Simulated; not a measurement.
# Phonon branches of Al₂O₃

Corundum (Al₂O₃) in the trigonal space group R3̄c, with a = 4.758 Å and c = 12.992 Å. The plot shows phonons computed with r²SCAN from the forces in 2 × 2 × 2 supercells with displaced atoms, at the computed lattice constants.

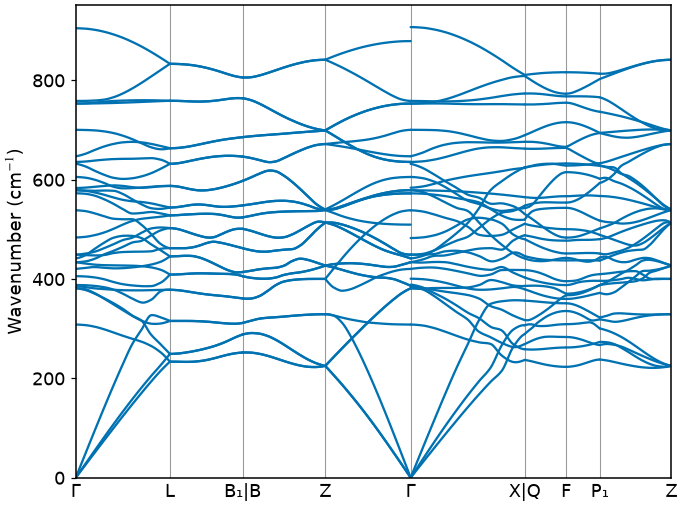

The primitive cell holds ten atoms, which makes 30 branches: three acoustic ones and 27 optical ones. Along Γ–Z, for example, the two lowest branches coincide: they are the transverse acoustic pair, which reaches 225 cm⁻¹ at Z. The zero-point energy comes to 94 meV per atom. The LO–TO splitting is included. It puts the highest mode at Γ, approached from X, at 907 cm⁻¹; without it all modes there would lie at 758 cm⁻¹ or below. The splitting depends on the direction from which Γ is reached, so some branches jump there.

Measured cost: 22 min on 1 × NVIDIA GB200 (shared by up to 2 runs) with 18 threads of Arm Neoverse V2, shared host (finite-displacement phonons and thermal conductivity, r2SCAN, Al2O3, 10 atoms in the unit cell, k-mesh 6×6×6, cutoff 500 eV, supercell 2×2×2, third-order supercell 2×2×2, dense mesh 13×13×13).
